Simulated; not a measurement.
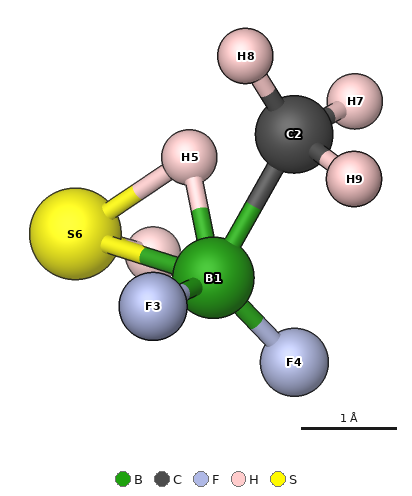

Fig. 1: The structure as given in the input (ball-and-stick view, seen at a tilt; atoms are numbered from 1 in the order of the input).

## Single-point calculation, with input and output: CH5BF2S

- system: CH5BF2S
- method: RHF/STO-3G

The geometry is a transition state. The reaction was set up to form B1–S6 and C2–H5 and to break B1–C2 and H5–S6 (atoms counted from 1 in the order of the input); sticks are drawn by distance alone. The geometry comes from this level: PBE0-D4/def2-TZVP.

## Input
```yaml
crystal:
  periodic: [false, false, false]
  atoms:
    - {symbol: B, position_ang: [-0.800301, 0.191478, -0.028233]}
    - {symbol: C, position_ang: [0.774380, 0.034961, -0.796394]}
    - {symbol: F, position_ang: [-1.718967, -0.387655, -0.824230]}
    - {symbol: F, position_ang: [-0.970620, 1.477265, 0.334145]}
    - {symbol: H, position_ang: [0.334008, -0.586603, 0.400179]}
    - {symbol: S, position_ang: [-0.638224, -0.994509, 1.675121]}
    - {symbol: H, position_ang: [1.622984, 0.528952, -0.322858]}
    - {symbol: H, position_ang: [1.062803, -0.927607, -1.220970]}
    - {symbol: H, position_ang: [0.433099, 0.667696, -1.621392]}
    - {symbol: H, position_ang: [-0.099362, -0.003978, 2.404632]}
basis:
  gaussian: {orbitals: STO-3G}
hamiltonian: {xc: hf}
```

Run on 4 threads of Arm Neoverse N1, 23 GiB of memory available, shared host.

Run as:
```bash
dft run in.yaml --threads 4 --pin off --events-out ev --progress --plain --max-ram 9574MiB
```

## Output
```
Functional definition: HF
  name "HF"
  cite "Fock, Z. Phys. 61, 126 (1930) doi:10.1007/BF01340294"
  parent pbe
  exchange = exact_x
  correlation = 0
453 factors; integrals over basis functions are off by at most 7.0e-5 eV
mean field evaluation 1: about -17790.3011 eV, gradient 3.0e1 eV
mean field evaluation 2: about -17790.4697 eV, gradient 3.0e1 eV
mean field evaluation 4: about -17793.8514 eV, gradient 1.8e0 eV
mean field evaluation 8: about -17793.8658 eV, gradient 1.4e-4 eV
mean field -17793.86578600 eV, -653.9125065200 hartree, gradient 2.7e-5 eV, S^2 0.000000; 0 other end points of the search recorded, 0 dependent functions left out
reference -17793.86578600 eV, -653.9125065200 hartree; 25, 25 occupied and 9, 9 virtual orbitals, 453 factors
Total energy: -17793.86578600 eV, -653.9125065200 hartree
```

## Key numbers

```tsv
quantity	value
outcome	converged
total energy	−17793.8658 eV
SCF solution under orbital rotations	stable
peak memory	0.48 GiB
```

Cost: the run behind this (10 atoms in its input) needed 0.15 s (wall time) on 4 threads of Arm Neoverse N1. The machine was shared, so the time is rough. The program was a development build.
